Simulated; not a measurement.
# C2H5BO: geometry relaxation

System: C2H5BO.
Method: RKS PBE0-D4/def2-TZVP.

Figures and captions count atoms from 1; the log counts them from 0 in places.

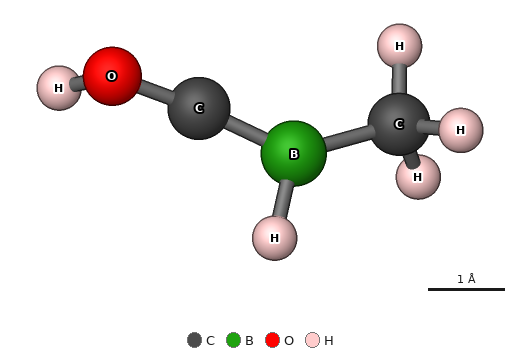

Figure 1. The starting structure (ball-and-stick view, seen at a tilt). Bond lengths as drawn: B–C 1.40 to 1.58 Å, B–H 1.24 Å, C–H 1.11 Å, C–O 1.28 Å and H–O 0.99 Å.

### Results in brief

```csv
quantity,value
outcome,converged
total energy,−4872.5149 eV
mean-field energy,−4872.4175 eV
dispersion energy,−0.0974 eV
SCF solution under orbital rotations,stable
largest force (length of the vector) at the end,0.003 eV/Å
dipole moment,2.70 D
hardware,"2 threads of Intel Xeon @ 3.00GHz, 11 GiB of memory available, shared host"
wall time,39 s (CPU time 72 s)
peak memory,0.3 GiB
```

### Input
```yaml
crystal:
  periodic: [false, false, false]
  atoms:
    - {symbol: C, position_ang: [-1.013863, 0.649888, -0.887726]}
    - {symbol: C, position_ang: [1.020253, -0.340451, 0.736161]}
    - {symbol: B, position_ang: [-0.044175, -0.378558, -0.172956]}
    - {symbol: O, position_ang: [2.079349, -0.486332, 1.442083]}
    - {symbol: H, position_ang: [-0.926489, 0.558817, -1.990583]}
    - {symbol: H, position_ang: [-2.073247, 0.439092, -0.633023]}
    - {symbol: H, position_ang: [-0.795904, 1.700159, -0.614259]}
    - {symbol: H, position_ang: [-0.124676, -1.611072, -0.301205]}
    - {symbol: H, position_ang: [1.865248, -0.588457, 2.404487]}
basis:
  gaussian: {orbitals: def2-TZVP}
hamiltonian: {xc: pbe0, dispersion: d4}
relax: {f_tol: 0.005, max_steps: 200}
```

Launch command:
```bash
dft run in.yaml --threads 2 --pin off --events-out ev --progress --plain --max-ram 4352MiB
```

### The program's output
```
Functional definition: PBE0
  name "PBE0"
  cite "Adamo & Barone, J. Chem. Phys. 110, 6158 (1999) doi:10.1063/1.478522"
  cite "Perdew, Burke & Ernzerhof, Phys. Rev. Lett. 77, 3865 (1996) doi:10.1103/PhysRevLett.77.3865"
  parent pbe
  parameter a = 0.25
  parameter kappa = 0.804
  parameter beta = 0.06672455060314922
  exchange = (1 - a)*pbe_x(kappa = kappa, mu = beta*pi^2/3) + a*exact_x
  correlation = pbe_c(beta = beta)
900 factors; their error is unknown
mean field evaluation 1: about -4865.2419 eV, gradient 5.5e1 eV
mean field evaluation 2: about -4863.2026 eV, gradient 5.9e1 eV
mean field evaluation 4: about -4872.3311 eV, gradient 4.3e0 eV
mean field evaluation 8: about -4872.3772 eV, gradient 1.3e-1 eV
mean field evaluation 16: about -4872.3763 eV, gradient 9.7e-5 eV
mean field -4872.37634996 eV, -179.0565282458 hartree, gradient 2.4e-5 eV, S^2 0.000000; 0 other end points of the search recorded, 0 dependent functions left out
the calculation of the forces begins
reference -4872.37638052 eV, -179.0565293690 hartree; 15, 15 occupied and 139, 139 virtual orbitals, 900 factors
relax step   1: F+E_penalty+E_count = -4872.47280978 eV  Δ(F+E_penalty+E_count) = +0.000e0 eV  max|allowed force component| = 7.993e-1 eV/Å  Δτ_max = 0.0000 Å  (29 SCF iters, accepted)
these checks for a lower state are left out or cut short: starts, cluster_reference, orbital_swaps, neighbouring_geometries, increment
900 factors; their error is unknown
mean field -4872.41279411 eV, -179.0578675436 hartree, gradient 1.1e-5 eV, S^2 0.000000; 0 other end points of the search recorded, 0 dependent functions left out
[... from here on the field's lines of each further geometry are left out, up to the last ...]
relax step   2: F+E_penalty+E_count = -4872.50972663 eV  Δ(F+E_penalty+E_count) = -3.692e-2 eV  max|allowed force component| = 2.741e-1 eV/Å  Δτ_max = 0.0338 Å  (34 SCF iters, accepted)
relax step   3: F+E_penalty+E_count = -4872.48754193 eV  Δ(F+E_penalty+E_count) = +2.218e-2 eV  max|allowed force component| = 4.784e-1 eV/Å  Δτ_max = 0.0905 Å  (33 SCF iters, rejected (line search))
relax step   4: F+E_penalty+E_count = -4872.51106077 eV  Δ(F+E_penalty+E_count) = -1.334e-3 eV  max|allowed force component| = 1.651e-1 eV/Å  Δτ_max = 0.0279 Å  (35 SCF iters, accepted)
relax step   5: F+E_penalty+E_count = -4872.50923740 eV  Δ(F+E_penalty+E_count) = +1.823e-3 eV  max|allowed force component| = 2.354e-1 eV/Å  Δτ_max = 0.0443 Å  (32 SCF iters, rejected (line search))
relax step   6: F+E_penalty+E_count = -4872.51393677 eV  Δ(F+E_penalty+E_count) = -2.876e-3 eV  max|allowed force component| = 4.234e-2 eV/Å  Δτ_max = 0.0214 Å  (33 SCF iters, accepted)
relax step   7: F+E_penalty+E_count = -4872.51404713 eV  Δ(F+E_penalty+E_count) = -1.104e-4 eV  max|allowed force component| = 4.060e-2 eV/Å  Δτ_max = 0.0045 Å  (35 SCF iters, accepted)
relax step   8: F+E_penalty+E_count = -4872.51417516 eV  Δ(F+E_penalty+E_count) = -1.280e-4 eV  max|allowed force component| = 4.017e-2 eV/Å  Δτ_max = 0.0098 Å  (34 SCF iters, accepted)
relax step   9: F+E_penalty+E_count = -4872.51435995 eV  Δ(F+E_penalty+E_count) = -1.848e-4 eV  max|allowed force component| = 3.780e-2 eV/Å  Δτ_max = 0.0091 Å  (35 SCF iters, accepted)
relax step  10: F+E_penalty+E_count = -4872.51438405 eV  Δ(F+E_penalty+E_count) = -2.410e-5 eV  max|allowed force component| = 1.262e-1 eV/Å  Δτ_max = 0.0127 Å  (34 SCF iters, accepted)
relax step  11: F+E_penalty+E_count = -4872.51462096 eV  Δ(F+E_penalty+E_count) = -2.369e-4 eV  max|allowed force component| = 4.880e-2 eV/Å  Δτ_max = 0.0087 Å  (36 SCF iters, accepted)
relax step  12: F+E_penalty+E_count = -4872.51472240 eV  Δ(F+E_penalty+E_count) = -1.014e-4 eV  max|allowed force component| = 3.111e-2 eV/Å  Δτ_max = 0.0115 Å  (34 SCF iters, accepted)
relax step  13: F+E_penalty+E_count = -4872.51481162 eV  Δ(F+E_penalty+E_count) = -8.922e-5 eV  max|allowed force component| = 2.184e-2 eV/Å  Δτ_max = 0.0097 Å  (35 SCF iters, accepted)
relax step  14: F+E_penalty+E_count = -4872.51474975 eV  Δ(F+E_penalty+E_count) = +6.187e-5 eV  max|allowed force component| = 1.925e-2 eV/Å  Δτ_max = 0.0094 Å  (34 SCF iters, rejected (line search))
relax step  15: F+E_penalty+E_count = -4872.51483298 eV  Δ(F+E_penalty+E_count) = -2.136e-5 eV  max|allowed force component| = 5.935e-3 eV/Å  Δτ_max = 0.0042 Å  (34 SCF iters, accepted)
the calculation of the forces begins
reference -4872.41746614 eV, -179.0580392375 hartree; 15, 15 occupied and 139, 139 virtual orbitals, 900 factors
relax step  16: F+E_penalty+E_count = -4872.51483663 eV  Δ(F+E_penalty+E_count) = -3.649e-6 eV  max|allowed force component| = 2.593e-3 eV/Å  Δτ_max = 0.0008 Å  (35 SCF iters, accepted)
900 factors; their error is unknown
mean field evaluation 128: about -4872.4174 eV, gradient 5.6e-3 eV
```

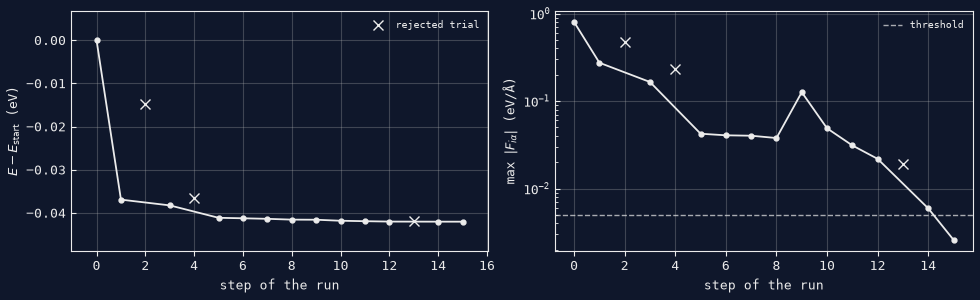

Figure 2. Progress of the relaxation, step by step (the first geometry is step 0 here and step 1 in the log).

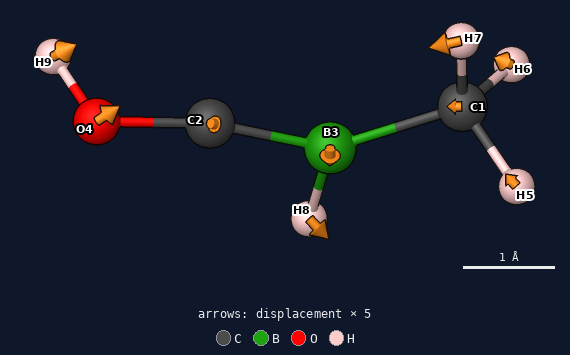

Figure 3. The starting structure with the displacements as orange arrows, magnified 5 times (ball-and-stick view, seen at a tilt). The two geometries are laid on each other by the best rigid fit. The largest move after the best rigid fit is that of H7, 0.077 Å. By element the largest moves are H 0.077 Å, O 0.068 Å, B 0.059 Å, C 0.041 Å. Distances before and after: B3–H8 1.242 → 1.214 Å, O4–H9 0.991 → 0.974 Å, C1–H5 1.110 → 1.093 Å, C2–B3 1.400 → 1.386 Å. Among the angles that change: C1–B3–C2 137.8° → 133.7°, C2–B3–H8 98.2° → 101.7°. Over 15 geometry steps the energy falls by 0.042 eV. The largest force component goes from 0.8 to 0.0026 eV/Å. The line search rejected the trial steps at points 2, 4, 13 (counted from 0) and went back. (Atoms are counted from 1 in the order of the input.)

```
mean field -4872.41743611 eV, -179.0580381338 hartree, gradient 2.7e-5 eV, S^2 0.000000; 1 other end points of the search recorded, 0 dependent functions left out
the calculation of the forces begins
reference -4872.41746614 eV, -179.0580392375 hartree; 15, 15 occupied and 139, 139 virtual orbitals, 900 factors
Total energy: -4872.51486666 eV, -179.0616186407 hartree
Atom 0 at    -0.988521     0.638851    -0.864551 Å, force    -0.000066     0.000861    -0.000442 eV/Å
Atom 1 at     0.985975    -0.360022     0.726041 Å, force    -0.000739    -0.001521    -0.001038 eV/Å
Atom 2 at    -0.051678    -0.434126    -0.189719 Å, force     0.000982    -0.000818     0.000238 eV/Å
Atom 3 at     2.038455    -0.433479     1.427707 Å, force    -0.001074     0.002176    -0.001745 eV/Å
Atom 4 at    -0.918585     0.568284    -1.953425 Å, force     0.000268     0.000270    -0.000746 eV/Å
Atom 5 at    -2.034419     0.457245    -0.602874 Å, force     0.000289    -0.000116    -0.000048 eV/Å
Atom 6 at    -0.740232     1.661434    -0.577306 Å, force    -0.000520    -0.000210     0.000270 eV/Å
Atom 7 at    -0.145541    -1.632859    -0.360502 Å, force    -0.000590     0.000605     0.000918 eV/Å
Atom 8 at     1.841043    -0.522241     2.377608 Å, force     0.001451    -0.001246     0.002593 eV/Å
Dipole moment:     0.190108     0.017470     0.529066 e Å
```

### Trajectory as extended XYZ (Å, eV, eV/Å), 16 frames, from step=1 to step=16
```
9
Properties=species:S:1:pos:R:3:forces:R:3 step=1 energy=-4872.47281
C    -1.0139    0.6499   -0.8877   -0.1217   0.2039  -0.1044
C     1.0203   -0.3405    0.7362    0.0073  -0.0622  -0.0604
B    -0.0442   -0.3786   -0.1730    0.3224  -0.3349   0.2703
O     2.0793   -0.4863    1.4421   -0.7993  -0.0004   0.2934
H    -0.9265    0.5588   -1.9906   -0.0348   0.0418   0.5333
H    -2.0732    0.4391   -0.6330    0.5193   0.0980  -0.1094
H    -0.7959    1.7002   -0.6143   -0.1186  -0.4856  -0.1402
H    -0.1247   -1.6111   -0.3012    0.0634   0.4521   0.0625
H     1.8652   -0.5885    2.4045    0.1620   0.0872  -0.7451
9
Properties=species:S:1:pos:R:3:forces:R:3 step=2 energy=-4872.50973
C    -1.0042    0.6465   -0.8790   -0.0431   0.0652  -0.0438
C     1.0052   -0.3453    0.7298    0.0117  -0.0193  -0.0379
B    -0.0477   -0.3875   -0.1732    0.1227  -0.1330   0.0844
O     2.0588   -0.4853    1.4292   -0.2741   0.0466   0.1360
H    -0.9177    0.5604   -1.9702   -0.0133   0.0111   0.1487
H    -2.0525    0.4401   -0.6275    0.1409   0.0289  -0.0323
H    -0.7875    1.6847   -0.6054   -0.0219  -0.1450  -0.0321
H    -0.1194   -1.6045   -0.3038    0.0004   0.1546   0.0286
H     1.8516   -0.5661    2.3831    0.0769  -0.0090  -0.2516
9
Properties=species:S:1:pos:R:3:forces:R:3 step=3 energy=-4872.48754 accepted=F
C    -1.0002    0.6420   -0.8813   -0.0583  -0.0216   0.0815
C     0.9926   -0.3179    0.7359    0.0417   0.0921   0.0250
B    -0.0492   -0.3847   -0.1672   -0.0421   0.0299  -0.0448
O     2.0521   -0.4141    1.4256   -0.1375  -0.4784   0.4739
H    -0.9165    0.5452   -1.9648    0.0186  -0.0227  -0.0712
H    -2.0423    0.4438   -0.6268   -0.0916   0.0011   0.0041
H    -0.7798    1.6754   -0.6196    0.0239   0.0681   0.0256
H    -0.1188   -1.5933   -0.2778    0.0727  -0.0484  -0.1244
H     1.8487   -0.6533    2.3590    0.1726   0.3798  -0.3698
9
Properties=species:S:1:pos:R:3:forces:R:3 step=4 energy=-4872.51106
C    -1.0014    0.6426   -0.8757    0.0743  -0.0031  -0.0569
C     0.9998   -0.3405    0.7242    0.0290   0.0026   0.0685
B    -0.0299   -0.3894   -0.1946   -0.1651   0.0467   0.0912
O     2.0417   -0.4715    1.4334    0.1017  -0.0087   0.0092
H    -0.9347    0.5526   -1.9617   -0.0180   0.0197  -0.0673
H    -2.0412    0.4457   -0.6067   -0.0193  -0.0340   0.0307
H    -0.7725    1.6739   -0.6102    0.0111   0.0516   0.0113
H    -0.1133   -1.5952   -0.3063    0.0217  -0.0923  -0.0563
H     1.8381   -0.5752    2.3805   -0.0354   0.0173  -0.0305
9
Properties=species:S:1:pos:R:3:forces:R:3 step=5 energy=-4872.50924 accepted=F
C    -0.9903    0.6447   -0.8811   -0.0438  -0.0105   0.0842
C     0.9734   -0.3668    0.7481   -0.0009   0.2354  -0.1074
B    -0.0512   -0.4062   -0.1806    0.0817  -0.1124  -0.0486
O     2.0454   -0.4547    1.4198   -0.0642  -0.0981   0.0814
H    -0.9204    0.5781   -1.9702    0.0379  -0.0398   0.0272
H    -2.0294    0.4365   -0.6171   -0.0726   0.0341  -0.0299
H    -0.7692    1.6722   -0.5902    0.0187   0.0077  -0.0028
H    -0.1306   -1.6136   -0.3165   -0.0353  -0.0140  -0.0389
H     1.8590   -0.5470    2.3708    0.0786  -0.0023   0.0349
9
Properties=species:S:1:pos:R:3:forces:R:3 step=6 energy=-4872.51394
C    -0.9984    0.6436   -0.8774   -0.0003   0.0014   0.0110
C     0.9913   -0.3459    0.7336    0.0308   0.0086  -0.0067
B    -0.0449   -0.3963   -0.1809   -0.0160  -0.0234   0.0009
O     2.0465   -0.4693    1.4268   -0.0330   0.0087   0.0423
H    -0.9238    0.5614   -1.9649    0.0045  -0.0046  -0.0042
H    -2.0409    0.4434   -0.6163   -0.0085   0.0046  -0.0037
H    -0.7728    1.6744   -0.6017    0.0043   0.0048  -0.0003
H    -0.1193   -1.6048   -0.3126   -0.0049   0.0026  -0.0107
H     1.8487   -0.5633    2.3764    0.0232  -0.0027  -0.0286
9
Properties=species:S:1:pos:R:3:forces:R:3 step=7 energy=-4872.51405
C    -0.9990    0.6432   -0.8768   -0.0059   0.0044   0.0130
C     0.9910   -0.3443    0.7341    0.0232   0.0033  -0.0050
B    -0.0470   -0.3972   -0.1789   -0.0035  -0.0205  -0.0008
O     2.0468   -0.4648    1.4266   -0.0351  -0.0078   0.0406
H    -0.9219    0.5597   -1.9642    0.0035  -0.0038  -0.0009
H    -2.0426    0.4453   -0.6181   -0.0024   0.0043  -0.0034
H    -0.7718    1.6741   -0.6019    0.0015   0.0006  -0.0009
H    -0.1193   -1.6055   -0.3136   -0.0024   0.0066  -0.0114
H     1.8502   -0.5674    2.3757    0.0211   0.0128  -0.0311
9
Properties=species:S:1:pos:R:3:forces:R:3 step=8 energy=-4872.51418
C    -0.9962    0.6421   -0.8750   -0.0402   0.0341  -0.0151
C     0.9896   -0.3467    0.7339    0.0226  -0.0002   0.0053
B    -0.0466   -0.4023   -0.1824    0.0344  -0.0236   0.0322
O     2.0448   -0.4610    1.4288   -0.0286   0.0010  -0.0164
H    -0.9256    0.5608   -1.9630    0.0099  -0.0120  -0.0016
H    -2.0395    0.4472   -0.6129   -0.0051   0.0002   0.0000
H    -0.7675    1.6730   -0.6017    0.0115  -0.0015   0.0091
H    -0.1221   -1.6087   -0.3225   -0.0031  -0.0049  -0.0123
H     1.8496   -0.5614    2.3778   -0.0014   0.0069  -0.0012
9
Properties=species:S:1:pos:R:3:forces:R:3 step=9 energy=-4872.51436
C    -0.9964    0.6415   -0.8727   -0.0314   0.0296  -0.0159
C     0.9883   -0.3473    0.7338    0.0065  -0.0178   0.0016
B    -0.0495   -0.4067   -0.1810    0.0378  -0.0127   0.0205
O     2.0435   -0.4576    1.4286   -0.0052   0.0166  -0.0282
H    -0.9234    0.5587   -1.9605    0.0053  -0.0054  -0.0015
H    -2.0413    0.4516   -0.6128    0.0013  -0.0023   0.0029
H    -0.7625    1.6712   -0.5992    0.0055  -0.0012   0.0065
H    -0.1224   -1.6116   -0.3310   -0.0078  -0.0055  -0.0012
H     1.8503   -0.5567    2.3777   -0.0119  -0.0013   0.0153
9
Properties=species:S:1:pos:R:3:forces:R:3 step=10 energy=-4872.51438
C    -0.9939    0.6411   -0.8708   -0.0250   0.0119  -0.0128
C     0.9856   -0.3510    0.7323    0.1262  -0.0112   0.1084
B    -0.0491   -0.4130   -0.1822   -0.0796  -0.0349  -0.0716
O     2.0418   -0.4503    1.4278   -0.0235   0.0076  -0.0448
H    -0.9204    0.5615   -1.9589    0.0071  -0.0010   0.0055
H    -2.0394    0.4516   -0.6123    0.0066  -0.0003   0.0040
H    -0.7580    1.6690   -0.5926    0.0040   0.0018   0.0026
H    -0.1312   -1.6174   -0.3381    0.0054   0.0217   0.0050
H     1.8512   -0.5484    2.3777   -0.0212   0.0043   0.0036
9
Properties=species:S:1:pos:R:3:forces:R:3 step=11 energy=-4872.51462
C    -0.9934    0.6405   -0.8692   -0.0160   0.0145  -0.0087
C     0.9842   -0.3534    0.7331    0.0393  -0.0022   0.0368
B    -0.0510   -0.4184   -0.1838   -0.0122  -0.0249  -0.0198
O     2.0405   -0.4455    1.4282    0.0049   0.0070  -0.0488
H    -0.9204    0.5614   -1.9574    0.0024   0.0010   0.0045
H    -2.0392    0.4551   -0.6095    0.0057  -0.0014   0.0021
H    -0.7524    1.6672   -0.5901    0.0002  -0.0020   0.0007
H    -0.1322   -1.6210   -0.3460   -0.0024   0.0093   0.0035
H     1.8505   -0.5429    2.3778   -0.0221  -0.0013   0.0297
9
Properties=species:S:1:pos:R:3:forces:R:3 step=12 energy=-4872.51472
C    -0.9914    0.6404   -0.8672    0.0060  -0.0074  -0.0060
C     0.9877   -0.3572    0.7271   -0.0037   0.0061   0.0201
B    -0.0499   -0.4257   -0.1882   -0.0114  -0.0011   0.0053
O     2.0392   -0.4413    1.4291    0.0311   0.0021  -0.0203
H    -0.9209    0.5654   -1.9557   -0.0002   0.0014  -0.0034
H    -2.0367    0.4556   -0.6056    0.0004  -0.0023   0.0031
H    -0.7481    1.6656   -0.5849    0.0044  -0.0031   0.0048
H    -0.1382   -1.6269   -0.3508   -0.0030   0.0052  -0.0052
H     1.8448   -0.5329    2.3792   -0.0236  -0.0008   0.0015
9
Properties=species:S:1:pos:R:3:forces:R:3 step=13 energy=-4872.51481
C    -0.9895    0.6392   -0.8657    0.0042  -0.0026   0.0020
C     0.9867   -0.3586    0.7264   -0.0201  -0.0008  -0.0038
B    -0.0514   -0.4317   -0.1889    0.0078   0.0011   0.0004
O     2.0383   -0.4347    1.4288    0.0218  -0.0016  -0.0124
H    -0.9207    0.5671   -1.9546    0.0017  -0.0024   0.0023
H    -2.0349    0.4574   -0.6026   -0.0028   0.0002   0.0000
H    -0.7415    1.6623   -0.5804   -0.0006   0.0014   0.0017
H    -0.1425   -1.6311   -0.3585   -0.0008   0.0026  -0.0002
H     1.8421   -0.5268    2.3784   -0.0112   0.0021   0.0100
9
Properties=species:S:1:pos:R:3:forces:R:3 step=14 energy=-4872.51475 accepted=F
C    -0.9881    0.6388   -0.8648    0.0005   0.0061   0.0005
C     0.9856   -0.3616    0.7264    0.0013   0.0009  -0.0096
B    -0.0513   -0.4341   -0.1903    0.0039  -0.0119  -0.0033
O     2.0384   -0.4365    1.4276   -0.0072   0.0192   0.0011
H    -0.9196    0.5693   -1.9539    0.0007  -0.0007   0.0033
H    -2.0336    0.4567   -0.6015   -0.0004   0.0005  -0.0028
H    -0.7397    1.6610   -0.5764   -0.0013   0.0012  -0.0026
H    -0.1454   -1.6328   -0.3620   -0.0043   0.0012   0.0074
H     1.8401   -0.5176    2.3779    0.0068  -0.0165   0.0060
9
Properties=species:S:1:pos:R:3:forces:R:3 step=15 energy=-4872.51483
C    -0.9885    0.6389   -0.8648   -0.0017   0.0021   0.0017
C     0.9858   -0.3602    0.7262   -0.0023   0.0056  -0.0042
B    -0.0514   -0.4337   -0.1900    0.0018  -0.0059   0.0030
O     2.0385   -0.4331    1.4277   -0.0013  -0.0033  -0.0016
H    -0.9188    0.5681   -1.9537   -0.0004   0.0010  -0.0003
H    -2.0342    0.4572   -0.6025    0.0005  -0.0004  -0.0017
H    -0.7404    1.6615   -0.5775    0.0002  -0.0006  -0.0012
H    -0.1453   -1.6327   -0.3600   -0.0002   0.0009  -0.0014
H     1.8408   -0.5230    2.3774    0.0034   0.0006   0.0057
9
Properties=species:S:1:pos:R:3:forces:R:3 step=16 energy=-4872.51484
C    -0.9885    0.6389   -0.8646   -0.0001   0.0009  -0.0004
C     0.9860   -0.3600    0.7260   -0.0007  -0.0015  -0.0010
B    -0.0517   -0.4341   -0.1897    0.0010  -0.0008   0.0002
O     2.0385   -0.4335    1.4277   -0.0011   0.0022  -0.0017
H    -0.9186    0.5683   -1.9534    0.0003   0.0003  -0.0007
H    -2.0344    0.4572   -0.6029    0.0003  -0.0001   0.0000
H    -0.7402    1.6614   -0.5773   -0.0005  -0.0002   0.0003
H    -0.1455   -1.6329   -0.3605   -0.0006   0.0006   0.0009
H     1.8410   -0.5222    2.3776    0.0015  -0.0012   0.0026
```

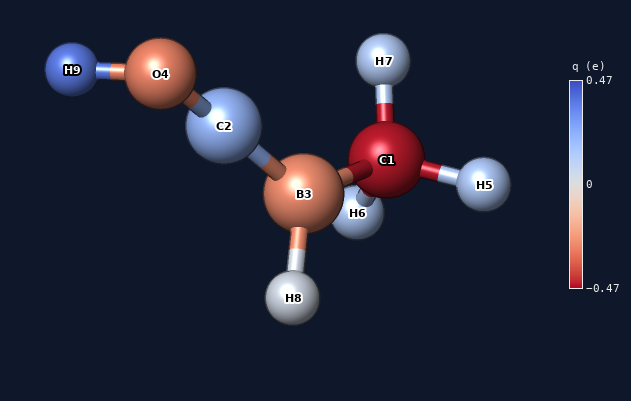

Figure 4. Mulliken charges, as the colour of each atom (ball-and-stick view, seen at a tilt; atoms are numbered from 1 in the order of the input). By element: C −0.45 to +0.20, B −0.26, O −0.28 and H +0.04 to +0.36 e.
